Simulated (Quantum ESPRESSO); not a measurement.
# How phonons limit the conductivity of W

W in the cubic space group Im3̄m; a = 3.154 Å. Computed with PBEsol in Quantum ESPRESSO: phonons by linear response on 4 × 4 × 4 wavevectors and couplings interpolated to a 40 × 40 × 40 mesh.

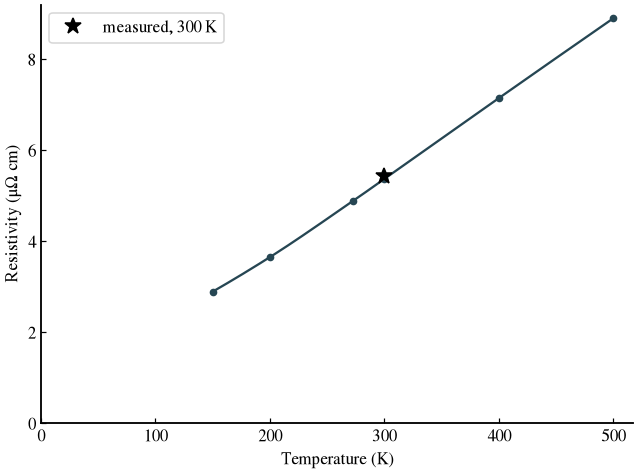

At 300 K scattering by phonons gives 5.37 μΩ cm. The measured value is 5.44 μΩ cm. Above room temperature the resistivity rises as T to the power 0.99, in proportion to T, as the number of phonons does. Impurities, defects and surfaces, which add to the resistivity of a real sample, are left out.

Spin–orbit coupling is left out; with W in the crystal it can change these values noticeably.

Measured cost of this study's runs, whether or not they are used above (PBEsol, W, 1 atom, cutoff 1006.8 eV), all on 8 MPI ranks of Arm Neoverse V2, shared host:

| program | run | k-mesh | q-mesh | fine q-mesh | dense mesh | wall time |
| --- | --- | --- | --- | --- | --- | --- |
| Quantum ESPRESSO's pw.x | SCF | 12×12×12 | – | – | – | 2.9 s |
| Quantum ESPRESSO's ph.x | phonons by linear response | 12×12×12 | 4×4×4 | – | – | 9.4 min |
| Quantum ESPRESSO's epw.x | resistivity from the Boltzmann equation | 8×8×8 | 4×4×4 | 20×20×20 | 40×40×40 | 11 min |

Each time is that of one step. Some steps read the files of earlier runs, which need not all be listed here.

[This study's Quantum ESPRESSO runs used version 7.5.]
